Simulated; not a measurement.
# Angle-resolved view of monolayer YI3, part 2 of 3

Wanted: the bands by layer, the work function or ionisation potential, and valence spectra of monolayer YI3.

DFT, PBEsol, plane-wave PAW, default files, scalar-relativistic (the session's first sound run).

So far, gap on the k-mesh (eV): step 3 (relaxing the atoms) 2.74.

## Step 4: Layer-resolved bands, DOS and potential

The main run: bands along the zone's path, the projected DOS and the planar potential.

input.yaml reads:

```yaml
crystal:
  lattice:
    - [7.2980272675, 0.0, 0.0]
    - [-3.6490136338, 6.3202770112, 0.0]
    - [0.0, 0.0, 18.4889088]
  atoms:
    - { symbol: I, position: [0.9977763013, 0.3311323642, 0.5943913196] }
    - { symbol: I, position: [0.3333560629, 0.0022236987, 0.5943913196] }
    - { symbol: I, position: [0.6688676358, 0.6666439371, 0.5943913196] }
    - { symbol: "Y", position: [0.6666666667, 0.3333333333, 0.5000344773] }
    - { symbol: "Y", position: [0.0, 0.0, 0.4999655227] }
    - { symbol: I, position: [0.6688903654, 0.0022009692, 0.4056086804] }
    - { symbol: I, position: [0.3333106038, 0.3311096346, 0.4056086804] }
    - { symbol: I, position: [0.9977990308, 0.6666893962, 0.4056086804] }
kpoints:
  mp_grid: { grid: [3, 3, 1] }
scf:
  occupations: { method: fermi_dirac, width: 0.02 }
  n_extra_bands: 18
hamiltonian:
  xc: pbesol
  pseudopotentials: { kind: paw }
output:
  forces: true
  write_potential: true
  volumetric_format: []
  dos:
    projected: true
    de: 0.05
    e_range: [-30, 12]
    method: { smearing: { sigma: 0.12, scheme: gaussian } }
  eigenstates:
    kpoints:
      - [0.33333333, 0.33333333, 0.0]
      - [0.31666667, 0.31666667, 0.0]
      - [0.3, 0.3, 0.0]
      - [0.28333333, 0.28333333, 0.0]
      - [0.26666667, 0.26666667, 0.0]
      - [0.25, 0.25, 0.0]
      # [... 40 more points ...]
      - [0.36666667, 0.26666667, 0.0]
      - [0.35, 0.3, 0.0]
    e_range: [-8.0, 6.0]
    unfold:
      supercell_matrix: [[1, 0, 0], [0, 1, 0], [0, 0, 1]]
      layers:
        axis: 3
        edges: [0.189263, 0.429197, 0.467548, 0.532452, 0.570802, 0.810736]
```

On the command line:

```sh
dft run input.yaml --threads 4 --pin off --max-ram 14336MiB --backend cpu --events-out ev --progress --plain --runs-dir out
```

Numbers of over 12 decimals in the logs are rounded to 6 here.

Output:

```text
[...]
Crystal: 8 atoms, lattice volume = 852.811 Å³
Basis set: ecut = 420 eV, 16681 PW (Γ), exchange–correlation on 100×100×250 points (8 copies of the dense FFT grid, shifted against one another)
Bands: 80, of which v1, the nominal top of the filled ones, is band 62 counted from 1 (61 counted from 0)
Symmetry: 6 space group operations
[...]
k-points: 3 of 9
[...]
SCF iter   1: F=—  HF=-52195.054743 eV  |F-HF|=—  |Δ(HF+E_count)|=         —  Δρ=1.12e-3  dr2=1.22e-2  ethr=1.77e-3  ⟨swp⟩=7.7  Hψ=1051  notcnv=0  defer=16
[...]
SCF iter   8: F=-52195.056135 eV  HF=-52195.056135 eV  |F-HF|=1.27e-9  |Δ(HF+E_count)|=   8.84e-8  Δρ=6.15e-7  dr2=5.91e-9  ethr=8.06e-11  ⟨swp⟩=23.0  Hψ=2113  notcnv=0
SCF 1 converged in 8 iterations: F = -52195.056135 eV  dr2 = 5.91e-9
[...]
NSCF: frozen V_eff on 48 k-points
SCF converged after 8 iterations
Free energy (F): -52195.056135 eV
[...]
Internal energy: -52195.056135 eV  (E = F + TS)
E sigma→0 (E₀):  -52195.056135 eV
Fermi energy:    -0.715164 eV
[...]
--- Forces (eV/Å), atoms counted from 1 ---
  atom   1  I     -0.00752260    -0.01674628     0.05220074
  atom   2  I     -0.01074141     0.01488790     0.05220074
  atom   3  I      0.01826401     0.00185838     0.05220074
  atom   4  Y     -0.00000000     0.00000000    -0.00366999
  atom   5  Y      0.00000000    -0.00000000     0.00366999
  atom   6  I      0.00752260     0.01674628    -0.05220074
  atom   7  I      0.01074141    -0.01488790    -0.05220074
  atom   8  I     -0.01826401    -0.00185838    -0.05220074
  max |Σ_I F_I| component: 4.12e-18 eV/Å
--- Band table (eV) ---
  k-point 0: bands = [... 58 lower, -2.4136, -2.4136, -2.0774, -2.0774, 1.1652, 1.1868, 1.1868, 1.4848, ... 14 higher]
  k-point 1: bands = [... 58 lower, -2.7849, -2.5104, -2.5085, -2.2801, 0.7345, 0.9628, 1.1034, 1.7063, ... 14 higher]
  k-point 2: bands = [... 58 lower, -2.6376, -2.6376, -2.4200, -2.4200, 0.6618, 0.6618, 0.7437, 1.9223, ... 14 higher]
```

Wall time 46 s (4 threads of Arm Neoverse V2, shared host); peak memory 2.7 GiB.

This step gave:

```
free energy                                                         : -52195.0561 eV
zero of energy                                                      : valence-band maximum
share of occupied states in no projected shell                      : 0.0045 of the occupied states in the window
upper vacuum level less the lowest empty level (Kohn–Sham affinity) : 3.714 eV
gap on the path                                                     : 2.617 eV
```

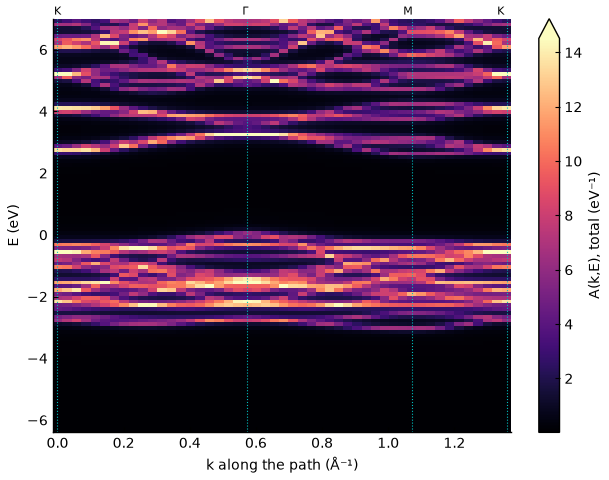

A(k,E), total over k along the path and E. Zero: valence-band maximum.

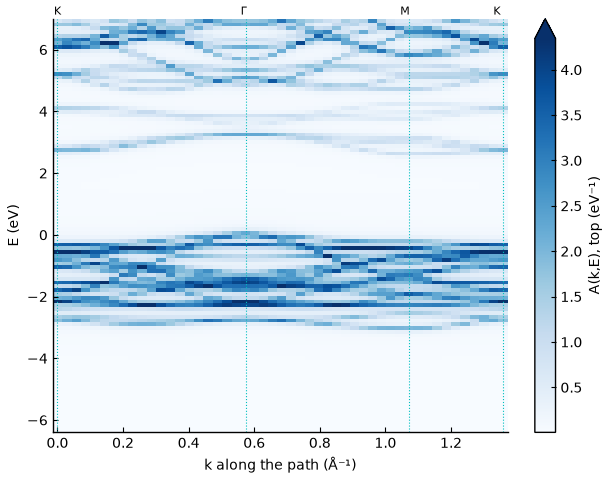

A(k,E), top over k along the path and E. Zero: valence-band maximum.

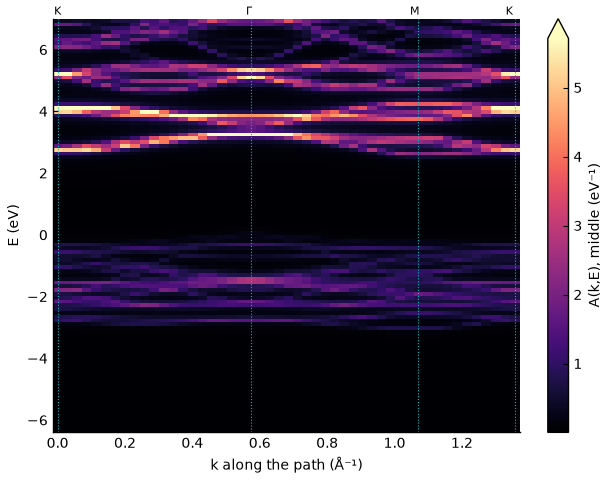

A(k,E), middle over k along the path and E. Zero: valence-band maximum.

Peaks of A(k,E) at the labelled points: for each region the eleven nearest the zero at most, each over 6 % of that point's highest, and the highest may be left out; weight and spread sum the levels within three half widths or 0.3 eV, so near peaks share levels. Peaks of the spectral function, the first 40 of 99 rows:

```csv
point,weight on,E (eV),A (1/eV),weight near the peak,rms spread of levels (eV)
K,total,-2.72,13.08,2,0
K,total,-2.36,7.709,3,0.087
K,total,-2.16,13.71,4,0.126
K,total,-2,8.664,5,0.159
K,total,-1.82,13.9,5,0.174
K,total,-1.56,11.6,4,0.132
K,total,-1.02,13.49,3,0.095
K,total,-0.82,8.216,6,0.199
K,total,-0.56,15.62,6,0.167
K,total,-0.34,13.61,5,0.122
K,total,2.74,14.58,3,0.039
K,top,-2.72,3.907,0.597,0
K,top,-2.36,2.225,0.926,0.085
K,top,-2.16,4.379,1.247,0.123
K,top,-2,2.738,1.533,0.158
K,top,-1.82,3.988,1.462,0.177
K,top,-1.56,3.319,1.142,0.133
K,top,-1.02,4.41,1.002,0.096
K,top,-0.82,2.833,2.033,0.198
K,top,-0.56,5.39,2.05,0.167
K,top,-0.34,4.566,1.701,0.122
K,top,2.74,2.198,0.442,0.038
K,middle,-2.72,1.96,0.3,0
K,middle,-2.36,1.329,0.412,0.092
K,middle,-2.18,1.617,0.514,0.13
K,middle,-2,0.979,0.683,0.161
K,middle,-1.82,2.38,0.753,0.159
K,middle,-1.56,1.785,0.651,0.129
K,middle,-1.02,1.303,0.261,0.088
K,middle,-0.82,0.596,0.482,0.203
K,middle,-0.56,1.121,0.436,0.166
K,middle,-0.34,1.015,0.369,0.124
K,middle,2.74,5.545,1.187,0.04
Γ,total,-2.74,11.72,2,0.016
Γ,total,-2.26,15.21,4,0.057
Γ,total,-2.14,14.94,4,0.057
Γ,total,-1.8,8.565,4,0.103
Γ,total,-1.68,9.852,6,0.143
Γ,total,-1.56,15.45,6,0.143
Γ,total,-1.4,14.9,6,0.14
```

The DOS has structure finer than the step of the table below, so its rows give means over 2.5 eV, whole bins alone (the curve runs from -23.8 to 6.69 eV). Peaks (eV: height): total -21.91: 51.0, -11.21: 36.4, -2.21: 23.7, -1.61: 22.2; I 5p -2.21: 20.2, -1.61: 17.9, -1.01: 19.8, -0.41: 16.7; I 5s -11.21: 34.0; Y 4d 2.79: 8.78, 3.19: 7.54, 3.89: 9.77, 4.79: 7.08; Y 5s -11.61: 0.901, -2.71: 1.54, 5.89: 1.80, 6.39: 1.76.

* holds the states left over by the projection beside any projected weight of its own. Table of DOS by E, zero at the valence-band maximum; means over each step; values in states/eV/cell:

```csv
E (eV),total,I 5p,I 5s,Y 4d,Y 5s,Y 5p*,Y 4p
-22.5,4.80,0.0473,0.0184,0.00263,0.00213,0,4.73
-20.0,0,0,0,0,0,0,0
-17.5,0,0,0,0,0,0,0
-15.0,0,0,0,0,0,0,0
-12.5,2.28,0.00867,2.05,0.0732,0.135,0.0107,0
-10.0,2.52,0.00692,2.37,0.108,0.0176,0.0160,0
-7.5,0,0,0,0,0,0,0
-5.0,0,0,0,0,0,0,0
-2.5,8.28,6.76,0.0853,1.10,0.247,0.0951,0
0.0,6.12,5.77,0.0185,0.252,0.0179,0.0562,0
2.5,2.78,0.396,0.00336,2.24,0.0133,0.130,0
5.0,7.32,1.02,0.173,3.69,0.421,2.02,0
```

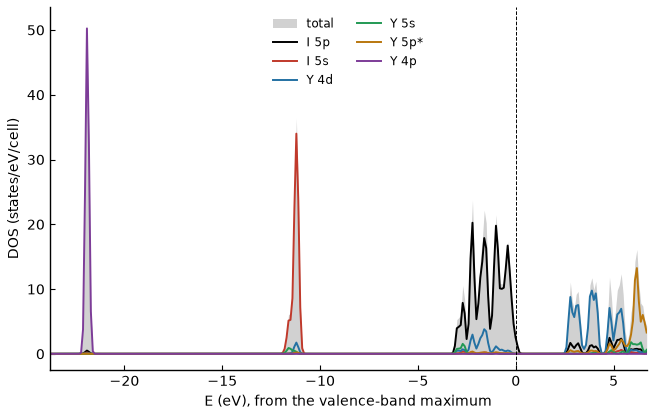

DOS against E.

This run's widths, added to any smearing of the DOS itself: Gaussian 0.6 eV, Lorentzian 0.05 eV plus 0.05 an eV of depth. Table of intensity by binding energy, zero at the valence-band maximum; values in % of the maximum within 13 eV:

```csv
binding energy (eV),21.2 eV,40.8 eV,150 eV,1486.7 eV,5950 eV
0.0,30.9,30.8,29.5,36.7,31.6
2.5,58.7,59.2,60.0,63.4,53.2
5.0,0.525,0.776,1.03,1.01,0.929
7.5,0.149,0.581,1.36,1.18,1.28
10.0,0.0709,2.18,10.4,8.34,10.3
12.5,-,2.46,11.2,9.09,11.2
15.0,-,1.32,1.89,1.81,1.61
17.5,-,2.81,2.43,2.67,1.74
20.0,-,14.3,10.8,12.5,7.24
22.5,-,83.5,62.5,72.2,41.4
```

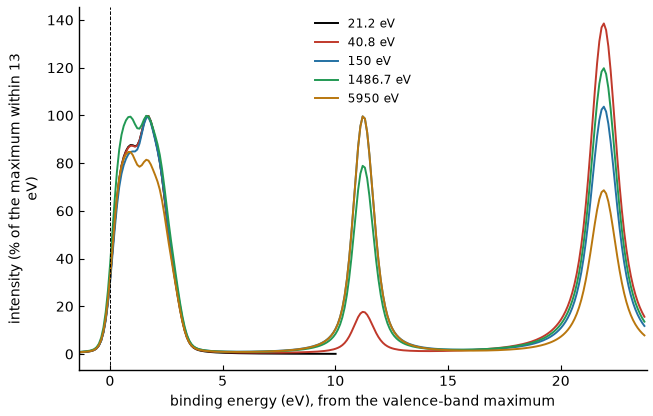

Intensity, plotted against binding energy.

Maxima picked by a test of local sharpness, so broad peaks and shoulders can be missing; peaks within 0.45 eV of a curve's cut are left out. Valence peaks, by row:

```csv
photon energy (eV),binding energy (eV),height (% of the maximum within 13 eV),main shell,its share (%)
21.2,1.688,100,I 5p,73.18
21.2,0.9378,87.67,I 5p,88.16
40.8,21.89,138.7,Y 4p,99.66
40.8,11.24,17.73,I 5s,71.33
40.8,1.688,100,I 5p,72.52
40.8,0.9378,87.39,I 5p,87.64
150,21.89,103.8,Y 4p,99.23
150,11.24,100,I 5s,94.22
150,1.688,99.49,I 5p,68.7
1487,21.89,119.9,Y 4p,99.34
1487,11.24,79.18,I 5s,96.92
1487,1.638,100,I 5p,90.16
1487,0.8878,99.59,I 5p,95.87
5950,21.89,68.71,Y 4p,98.82
5950,11.24,100,I 5s,98.84
5950,1.638,81.5,I 5p,96.42
5950,0.8378,84.83,I 5p,98.23
```

From the valence-band maximum. The planar mean, electrostatic potential by z:

```csv
z (Å),"planar mean, electrostatic potential (eV)"
0,6.33
1,6.33
2,6.33
3,6.33
4,6.33
5,6.30
6,5.73
7,0.197
8,-1.26
9,-2.96
10,-0.980
11,0.134
12,3.69
13,6.21
14,6.33
15,6.33
16,6.33
17,6.33
18,6.33
```

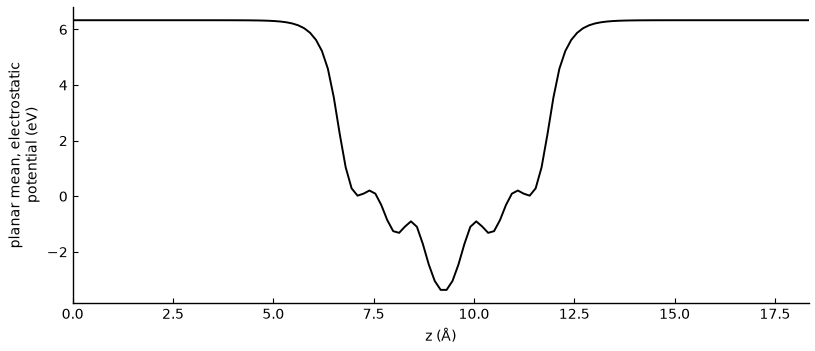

Planar mean, electrostatic potential against z.

The intensity, Y L-beta2 has structure finer than the step of the table below, so its rows give means over 2 eV, whole bins alone (the curve runs from -23.8 to 1.39 eV). Peaks (eV: height): -1.7: 99.9.

Shapes are the site's partial DOS without matrix elements, which overweights lines from ligand s bands. Intensity, Y L-beta2 against emission energy less the core level's binding energy, zero at the valence-band maximum; means over each step:

```csv
emission energy less the core level's binding energy (eV),"intensity, Y L-beta2 (% of the unpolarised maximum)"
-22,0.477
-20,0.513
-18,0.672
-16,1.09
-14,2.51
-12,9.87
-10,8.07
-8,3.73
-6,5.73
-4,21.8
-2,83.3
0,36.5
```

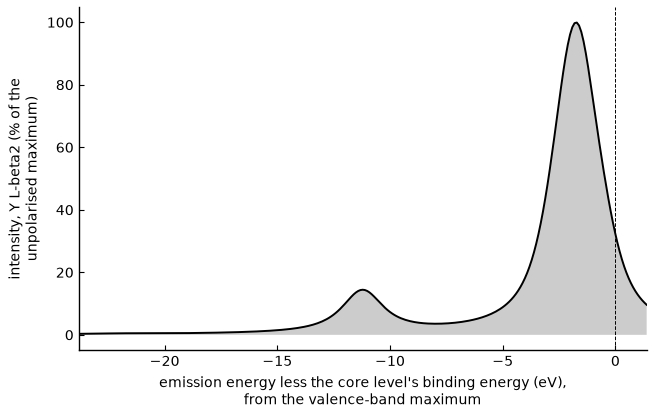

Intensity, Y L-beta2 against emission energy less the core level's binding energy.

Sums over each group's atoms; left-over states aren't shared out by site. Site centres, by row:

```csv
group,element,shell,occupied states,centre of occupied part (eV),centre up to the window's top (eV)
layer 1,I,5s,5.683,-11.09,-10.41
layer 1,I,5p,15.74,-1.494,-0.8452
layer 2,Y,5s,1.048,-5.937,1.232
layer 2,Y,4p,11.82,-21.9,-21.9
layer 2,Y,4d,3.833,-2.875,2.649
layer 3,I,5s,5.683,-11.09,-10.41
layer 3,I,5p,15.74,-1.494,-0.8452
```

Window up to 6.7 eV. Shell moments, by row:

```csv
element,shell,occupied states an atom,centre of occupied part (eV),rms width of occupied part (eV),centre up to the window's top (eV),rms width up to the window's top (eV)
I,5s,1.894,-11.09,1.558,-10.41,3.636
I,5p,5.247,-1.494,1.521,-0.8452,2.39
Y,5s,0.5241,-5.937,4.444,1.232,6.433
Y,4p,5.91,-21.9,0.08942,-21.9,0.08942
Y,5p*,0.2225,-3.002,3.521,5.462,2.248
Y,4d,1.917,-2.875,3.214,2.649,3.264
```

The spectra weight each projected shell by its atomic cross section (Dirac–Hartree–Slater) and angular factor, for unpolarised light with the analyser at 60° from the beam. Broadening, on top of any smearing of the DOS itself: a Gaussian of 0.6 eV and a Lorentzian of 0.05 eV plus 0.05 times the binding energy (full widths), Fermi edge at 77 K. Each atom is damped by exp[−depth/(λ cos θ)], θ = 45° from the normal, λ from the universal curve. Curves are cut 10 eV under the photon energy, above any shell that the free atom's threshold puts out of reach, or at the lower edge of the window: 10.1 eV at 21.2 eV, 23.8 eV at 40.8 eV, 23.8 eV at 150 eV, 23.8 eV at 1486.7 eV and 23.8 eV at 5950 eV. A star in tables and legends marks shells that hold the states left over by the projection (0.4 % of the filled ones), a stand-in for orbitals that the files don't project on. Dipole terms alone, which is rough above 3 keV; no background, satellites or final-state effects.

How the area divides among the shells (%):

```csv
shell,21.2 eV,40.8 eV,150 eV,1486.7 eV,5950 eV
I 5s,0.0,3.4,23.6,18.4,29.1
I 5p,82.2,36.1,31.5,39.7,42.5
Y 4p,0.0,51.3,35.3,39.1,27.4
Y 4d,17.7,9.0,9.0,2.5,0.4
```

Regions along c: top from 10.6 to 15.0 Å, middle from 8.6 to 9.8 Å.

States with weight above 0.08 nearest the zero at K of the zone, within the window kept, -3.0 to 7.0 eV (levels that the program groups as degenerate share a row):

```csv
E (eV),"weight, total","weight, top","weight, middle"
-2.17,2.00,0.64,0.23
-2.00,1.00,0.32,0.10
-1.81,2.00,0.57,0.35
-1.57,1.00,0.28,0.19
-1.53,1.00,0.30,0.11
-1.02,2.00,0.65,0.19
-0.82,1.00,0.35,0.07
-0.64,1.00,0.34,0.08
-0.56,2.00,0.69,0.14
-0.34,2.00,0.67,0.15
```

States with weight above 0.08 nearest the zero at Γ of the zone, within the window kept, -3.0 to 7.0 eV (levels that the program groups as degenerate share a row):

```csv
E (eV),"weight, total","weight, top","weight, middle"
-2.26,2.00,0.64,0.18
-2.14,2.00,0.63,0.24
-1.80,1.00,0.33,0.09
-1.68,1.00,0.39,0.04
-1.55,2.00,0.53,0.39
-1.40,2.00,0.52,0.43
-1.25,1.00,0.38,0.03
-0.73,1.00,0.30,0.10
-0.34,2.00,0.64,0.20
0.00,2.00,0.75,0.06
```

States with weight above 0.08 nearest the zero at M of the zone, within the window kept, -3.0 to 7.0 eV (levels that the program groups as degenerate share a row):

```csv
E (eV),"weight, total","weight, top","weight, middle"
-1.47,1.00,0.34,0.08
-1.34,1.00,0.33,0.07
-1.33,1.00,0.32,0.11
-1.17,1.00,0.30,0.13
-0.91,1.00,0.32,0.10
-0.72,1.00,0.33,0.09
-0.70,1.00,0.35,0.07
-0.47,1.00,0.35,0.07
-0.44,1.00,0.34,0.07
-0.22,1.00,0.37,0.04
```

The largest force component on a free atom is 0.052 eV/Å, a little over the usual target of 0.03 eV/Å.

(Continued in part 3 of 3.)

[Logs are printed without paths, hosts, clocks, repeated set-up lines and the standing remarks that a program may print on its own settings, such as how far it seeks lower states.]

[Hosts, paths, dates, database ids (printed as entryN), source tags and the programs' standing remarks are cut or masked in the printed files.]

[Maps of the electrostatic potential energy from the program leave out the sawtooth potential of an applied field or a dipole correction, so their vacuum need not be flat; work functions include it.]
